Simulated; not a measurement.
# CH₄SSi: Born-Oppenheimer dynamics

Aim: follow CH₄SSi for 50 steps with a Langevin thermostat (700 K) and see how far bonds stretch and how energy moves between motion and potential.

Method: r2SCAN/def2-SVP with D3(BJ) with three-body dispersion; program: unnamed code, Gaussian basis.

**1. The geometry**

An earlier PBE0-D4 in a triple-zeta def2 set relaxation fixed the geometry.

SMILES `[SiH3]C=S`, 7 atoms, charge 0, spin multiplicity 1.

Atoms are counted from 1 here; the program's logs count them from 0.

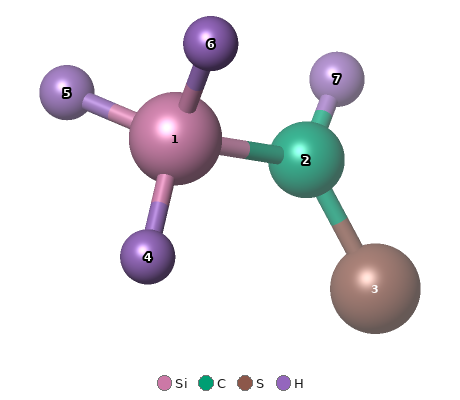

The geometry (silicon pink, carbon teal, sulfur brown, hydrogen purple); atoms are numbered from 1 in the order of the file.

**2. The run**

File in.yaml:

```yaml
crystal:
  periodic: [false, false, false]
  atoms:
    - {symbol: Si, position_ang: [-0.689943, 0.278217, -0.272410]}
    - {symbol: C, position_ang: [0.988465, -0.307151, 0.341563]}
    - {symbol: S, position_ang: [1.304588, -1.824077, 0.781352]}
    - {symbol: H, position_ang: [-1.638658, -0.857623, -0.281600]}
    - {symbol: H, position_ang: [-0.525356, 0.844506, -1.638768]}
    - {symbol: H, position_ang: [-1.171229, 1.364973, 0.623102]}
    - {symbol: H, position_ang: [1.793334, 0.433055, 0.401062]}
basis:
  gaussian: {orbitals: def2-SVP}
hamiltonian: {xc: {name: r2SCAN}, dispersion: d3bjatm}
md: {timestep: 0.5 fs, n_steps: 50, ensemble: nvt_langevin, temperature: 700, initial_velocities: maxwell_boltzmann, friction: 0.01, seed: 861}
```

Started as:

```
dft run in.yaml --threads 2 --pin off --events-out ev --progress --plain --max-ram 4352MiB
```

What it wrote:

```text
Functional definition: r2SCAN
  name "r2SCAN"
  cite "Furness, Kaplan, Ning, Perdew & Sun, J. Phys. Chem. Lett. 11, 8208 (2020) doi:10.1021/acs.jpclett.0c02405"
  cite "Furness, Kaplan, Ning, Perdew & Sun, J. Phys. Chem. Lett. 11, 9248 (2020) doi:10.1021/acs.jpclett.0c03077"
  parent r2scan
  parameter k0 = 0.174
  parameter k1 = 0.065
  parameter a1 = 4.9479
  exchange = r2scan_x(k0 = k0, k1 = k1, a1 = a1)
  correlation = r2scan_c
791 factors; their error is unknown
mean field evaluation 1: about -19800.5182 eV, gradient 4.2e1 eV
mean field evaluation 2: about -19786.1246 eV, gradient 7.6e1 eV
mean field evaluation 4: about -19805.1406 eV, gradient 3.3e0 eV
mean field evaluation 8: about -19805.1761 eV, gradient 1.5e-2 eV
mean field evaluation 16: about -19805.1167 eV, gradient 9.5e-6 eV
mean field -19805.11667340 eV, -727.8246133573 hartree, gradient 9.4e-6 eV, S^2 0.000000; 0 other end points of the search recorded, 0 dependent functions left out
the calculation of the forces begins
reference -19805.11668189 eV, -727.8246136692 hartree; 20, 20 occupied and 50, 50 virtual orbitals, 791 factors
md step     0: t =     0.00 fs  T =   600.0 K  F+E_penalty+E_count = -19805.15653897 eV  E_kin = 0.542892 eV  (26 SCF iters)
these checks for a lower state are left out or cut short: starts, cluster_reference, orbital_swaps, neighbouring_geometries, increment
791 factors; their error is unknown
mean field -19805.09959156 eV, -727.8239856111 hartree, gradient 8.0e-6 eV, S^2 0.000000; 0 other end points of the search recorded, 0 dependent functions left out
the calculation of the forces begins
reference -19805.09960003 eV, -727.8239859223 hartree; 20, 20 occupied and 50, 50 virtual orbitals, 791 factors
md step     1: t =     0.50 fs  T =   589.2 K  F+E_penalty+E_count = -19805.13946303 eV  E_kin = 0.533135 eV  (29 SCF iters)
these checks for a lower state are left out or cut short: starts, cluster_reference, orbital_swaps, neighbouring_geometries, increment
791 factors; their error is unknown
mean field -19805.06735786 eV, -727.8228010444 hartree, gradient 8.0e-6 eV, S^2 0.000000; 0 other end points of the search recorded, 0 dependent functions left out
the calculation of the forces begins
reference -19805.06736631 eV, -727.8228013552 hartree; 20, 20 occupied and 50, 50 virtual orbitals, 791 factors
md step     2: t =     1.00 fs  T =   566.8 K  F+E_penalty+E_count = -19805.10723373 eV  E_kin = 0.512857 eV  (29 SCF iters)
[... from here on, the SCF cycles and remarks between the steps are left out ...]
md step     3: t =     1.50 fs  T =   556.6 K  F+E_penalty+E_count = -19805.07003348 eV  E_kin = 0.503640 eV  (29 SCF iters)
md step     4: t =     2.00 fs  T =   527.0 K  F+E_penalty+E_count = -19805.03912360 eV  E_kin = 0.476874 eV  (29 SCF iters)
md step     5: t =     2.50 fs  T =   514.5 K  F+E_penalty+E_count = -19805.02003034 eV  E_kin = 0.465571 eV  (29 SCF iters)
md step     6: t =     3.00 fs  T =   497.0 K  F+E_penalty+E_count = -19805.00949351 eV  E_kin = 0.449702 eV  (29 SCF iters)
md step     7: t =     3.50 fs  T =   533.6 K  F+E_penalty+E_count = -19805.00295704 eV  E_kin = 0.482854 eV  (29 SCF iters)
md step     8: t =     4.00 fs  T =   550.1 K  F+E_penalty+E_count = -19804.99308132 eV  E_kin = 0.497760 eV  (29 SCF iters)
md step     9: t =     4.50 fs  T =   496.7 K  F+E_penalty+E_count = -19804.97192739 eV  E_kin = 0.449430 eV  (29 SCF iters)
md step    10: t =     5.00 fs  T =   447.4 K  F+E_penalty+E_count = -19804.94034130 eV  E_kin = 0.404784 eV  (29 SCF iters)
md step    11: t =     5.50 fs  T =   396.0 K  F+E_penalty+E_count = -19804.90341690 eV  E_kin = 0.358329 eV  (31 SCF iters)
md step    12: t =     6.00 fs  T =   324.7 K  F+E_penalty+E_count = -19804.86677855 eV  E_kin = 0.293801 eV  (31 SCF iters)
md step    13: t =     6.50 fs  T =   289.0 K  F+E_penalty+E_count = -19804.83644896 eV  E_kin = 0.261509 eV  (31 SCF iters)
md step    14: t =     7.00 fs  T =   254.6 K  F+E_penalty+E_count = -19804.81949613 eV  E_kin = 0.230368 eV  (31 SCF iters)
md step    15: t =     7.50 fs  T =   245.9 K  F+E_penalty+E_count = -19804.81682353 eV  E_kin = 0.222495 eV  (31 SCF iters)
md step    16: t =     8.00 fs  T =   265.6 K  F+E_penalty+E_count = -19804.82612137 eV  E_kin = 0.240319 eV  (31 SCF iters)
md step    17: t =     8.50 fs  T =   335.8 K  F+E_penalty+E_count = -19804.84568385 eV  E_kin = 0.303867 eV  (28 SCF iters)
md step    18: t =     9.00 fs  T =   337.9 K  F+E_penalty+E_count = -19804.87270734 eV  E_kin = 0.305721 eV  (31 SCF iters)
md step    19: t =     9.50 fs  T =   401.9 K  F+E_penalty+E_count = -19804.90203959 eV  E_kin = 0.363627 eV  (31 SCF iters)
md step    20: t =    10.00 fs  T =   404.1 K  F+E_penalty+E_count = -19804.92528982 eV  E_kin = 0.365682 eV  (31 SCF iters)
md step    21: t =    10.50 fs  T =   428.7 K  F+E_penalty+E_count = -19804.93789118 eV  E_kin = 0.387868 eV  (29 SCF iters)
md step    22: t =    11.00 fs  T =   423.3 K  F+E_penalty+E_count = -19804.93615973 eV  E_kin = 0.383030 eV  (29 SCF iters)
md step    23: t =    11.50 fs  T =   352.5 K  F+E_penalty+E_count = -19804.92328883 eV  E_kin = 0.318950 eV  (29 SCF iters)
md step    24: t =    12.00 fs  T =   349.8 K  F+E_penalty+E_count = -19804.90685265 eV  E_kin = 0.316503 eV  (29 SCF iters)
md step    25: t =    12.50 fs  T =   309.1 K  F+E_penalty+E_count = -19804.89766305 eV  E_kin = 0.279701 eV  (31 SCF iters)
md step    26: t =    13.00 fs  T =   299.5 K  F+E_penalty+E_count = -19804.90509207 eV  E_kin = 0.270983 eV  (31 SCF iters)
md step    27: t =    13.50 fs  T =   404.9 K  F+E_penalty+E_count = -19804.93060196 eV  E_kin = 0.366345 eV  (31 SCF iters)
md step    28: t =    14.00 fs  T =   467.3 K  F+E_penalty+E_count = -19804.96731329 eV  E_kin = 0.422784 eV  (31 SCF iters)
md step    29: t =    14.50 fs  T =   479.0 K  F+E_penalty+E_count = -19805.00237386 eV  E_kin = 0.433453 eV  (31 SCF iters)
md step    30: t =    15.00 fs  T =   509.9 K  F+E_penalty+E_count = -19805.02696860 eV  E_kin = 0.461382 eV  (31 SCF iters)
md step    31: t =    15.50 fs  T =   451.1 K  F+E_penalty+E_count = -19805.03723099 eV  E_kin = 0.408120 eV  (31 SCF iters)
md step    32: t =    16.00 fs  T =   426.4 K  F+E_penalty+E_count = -19805.03416028 eV  E_kin = 0.385783 eV  (31 SCF iters)
md step    33: t =    16.50 fs  T =   406.3 K  F+E_penalty+E_count = -19805.01997948 eV  E_kin = 0.367593 eV  (29 SCF iters)
md step    34: t =    17.00 fs  T =   397.8 K  F+E_penalty+E_count = -19805.00030773 eV  E_kin = 0.359946 eV  (29 SCF iters)
md step    35: t =    17.50 fs  T =   413.3 K  F+E_penalty+E_count = -19804.97975557 eV  E_kin = 0.373964 eV  (29 SCF iters)
md step    36: t =    18.00 fs  T =   427.7 K  F+E_penalty+E_count = -19804.95959257 eV  E_kin = 0.386987 eV  (27 SCF iters)
md step    37: t =    18.50 fs  T =   411.4 K  F+E_penalty+E_count = -19804.94034757 eV  E_kin = 0.372260 eV  (29 SCF iters)
md step    38: t =    19.00 fs  T =   366.9 K  F+E_penalty+E_count = -19804.92253721 eV  E_kin = 0.331987 eV  (28 SCF iters)
md step    39: t =    19.50 fs  T =   389.8 K  F+E_penalty+E_count = -19804.90745689 eV  E_kin = 0.352685 eV  (29 SCF iters)
md step    40: t =    20.00 fs  T =   407.5 K  F+E_penalty+E_count = -19804.89729767 eV  E_kin = 0.368720 eV  (29 SCF iters)
md step    41: t =    20.50 fs  T =   412.2 K  F+E_penalty+E_count = -19804.89230457 eV  E_kin = 0.372995 eV  (29 SCF iters)
md step    42: t =    21.00 fs  T =   366.2 K  F+E_penalty+E_count = -19804.88981872 eV  E_kin = 0.331379 eV  (29 SCF iters)
md step    43: t =    21.50 fs  T =   347.9 K  F+E_penalty+E_count = -19804.88776456 eV  E_kin = 0.314819 eV  (30 SCF iters)
md step    44: t =    22.00 fs  T =   355.5 K  F+E_penalty+E_count = -19804.88192925 eV  E_kin = 0.321620 eV  (29 SCF iters)
md step    45: t =    22.50 fs  T =   349.6 K  F+E_penalty+E_count = -19804.87049580 eV  E_kin = 0.316361 eV  (31 SCF iters)
md step    46: t =    23.00 fs  T =   372.0 K  F+E_penalty+E_count = -19804.85611253 eV  E_kin = 0.336585 eV  (31 SCF iters)
md step    47: t =    23.50 fs  T =   360.2 K  F+E_penalty+E_count = -19804.84179942 eV  E_kin = 0.325893 eV  (31 SCF iters)
md step    48: t =    24.00 fs  T =   362.1 K  F+E_penalty+E_count = -19804.82789453 eV  E_kin = 0.327595 eV  (31 SCF iters)
md step    49: t =    24.50 fs  T =   371.0 K  F+E_penalty+E_count = -19804.81452847 eV  E_kin = 0.335723 eV  (31 SCF iters)
these checks for a lower state are left out or cut short: starts, cluster_reference, orbital_swaps, neighbouring_geometries, increment
791 factors; their error is unknown
mean field -19804.76157931 eV, -727.8115638902 hartree, gradient 7.8e-6 eV, S^2 0.000000; 0 other end points of the search recorded, 0 dependent functions left out
the calculation of the forces begins
reference -19804.76158780 eV, -727.8115642020 hartree; 20, 20 occupied and 50, 50 virtual orbitals, 791 factors
791 factors; their error is unknown
mean field evaluation 416: about -19804.7615 eV, gradient 1.2e-1 eV
mean field -19804.76157931 eV, -727.8115638902 hartree, gradient 8.3e-6 eV, S^2 0.000000; 1 other end points of the search recorded, 0 dependent functions left out
the calculation of the forces begins
reference -19804.76158780 eV, -727.8115642020 hartree; 20, 20 occupied and 50, 50 virtual orbitals, 791 factors
md step    50: t =    25.00 fs  T =   346.8 K  F+E_penalty+E_count = -19804.80062633 eV  E_kin = 0.313797 eV  (28 SCF iters)
Total energy: -19804.80063481 eV, -727.8129991532 hartree
Atom 0 at    -0.798084     0.290478    -0.356958 Å, force     0.815933     0.854321    -0.012798 eV/Å
Atom 1 at     0.929742    -0.384641     0.300285 Å, force    -1.533899     0.135255     0.332320 eV/Å
Atom 2 at     1.438793    -1.820487     0.846540 Å, force    -0.363394    -0.384635    -0.229150 eV/Å
Atom 3 at    -1.726129    -0.824296    -0.497301 Å, force    -0.280831    -0.527232    -0.562510 eV/Å
Atom 4 at    -0.414160     1.196042    -1.573803 Å, force    -0.395373    -0.897281     0.587868 eV/Å
Atom 5 at    -1.606682     1.254236     0.526581 Å, force     0.772385    -0.346126    -0.001246 eV/Å
Atom 6 at     1.626068     0.414044     0.430066 Å, force     0.985179     1.165697    -0.114484 eV/Å
Dipole moment:    -0.096952     0.283931    -0.086545 e Å
```

Wall time 90 s (2 threads of Arm Neoverse V1, shared host).

**3. The trajectory**

One row in 4; energies are counted from the first frame:

```csv
time (fs),T (K),potential (meV),C2–H7 (Å)
0.0,600,0.0,1.095
2.0,527,117.4,1.048
4.0,550,163.5,1.100
6.0,325,289.8,1.178
8.0,266,330.4,1.194
10.0,404,231.2,1.129
12.0,350,249.7,1.052
14.0,467,189.2,1.058
16.0,426,122.4,1.126
18.0,428,196.9,1.162
20.0,408,259.2,1.145
22.0,355,274.6,1.090
24.0,362,328.6,1.057
```

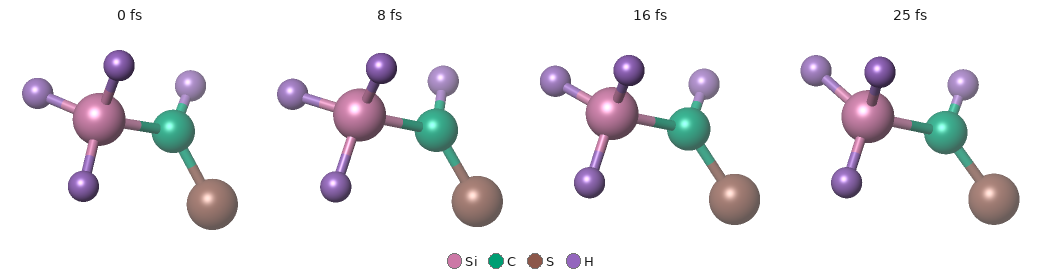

Four frames; sticks are those of the first frame.

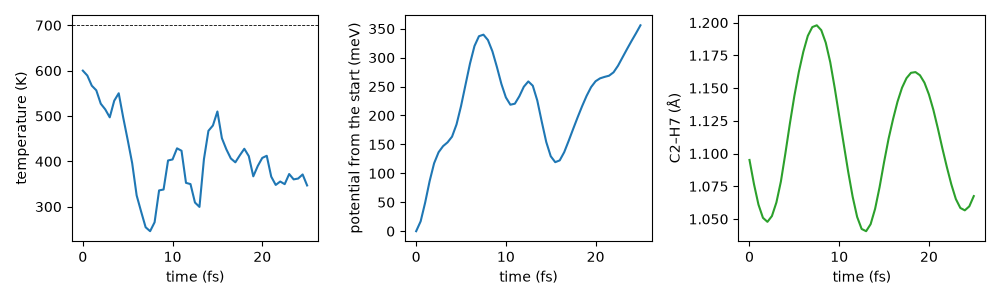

Temperature (the set value dashed), potential energy and the bond that swings most.

Positions (Å) and forces (eV/Å) at 25.0 fs:

```xyz
7

Si   -0.798    0.290   -0.357    0.816    0.854   -0.013
C     0.930   -0.385    0.300   -1.534    0.135    0.332
S     1.439   -1.820    0.847   -0.363   -0.385   -0.229
H    -1.726   -0.824   -0.497   -0.281   -0.527   -0.563
H    -0.414    1.196   -1.574   -0.395   -0.897    0.588
H    -1.607    1.254    0.527    0.772   -0.346   -0.001
H     1.626    0.414    0.430    0.985    1.166   -0.114
```

**4. Results**

| quantity | value |
| --- | --- |
| length | 50 steps of 0.5 fs |
| temperature, first and last frame | 600, 347 K |
| temperature, second half | mean 393 K, from 299 to 510 K |
| swing of the potential | 356 meV |
| range of C2–H7 | 1.041 to 1.198 Å |

In words: From 600 K at the start the temperature swings between 246 and 600 K: with 7 atoms it has no steady value yet; starting near a minimum, about half of the kinetic energy flows into the potential. The first value differs from the one set because the log counts other degrees of freedom than the draw of velocities did. C2–H7 swings most, by 0.16 Å; no bond breaks. A run of 25 fs gives no averages.
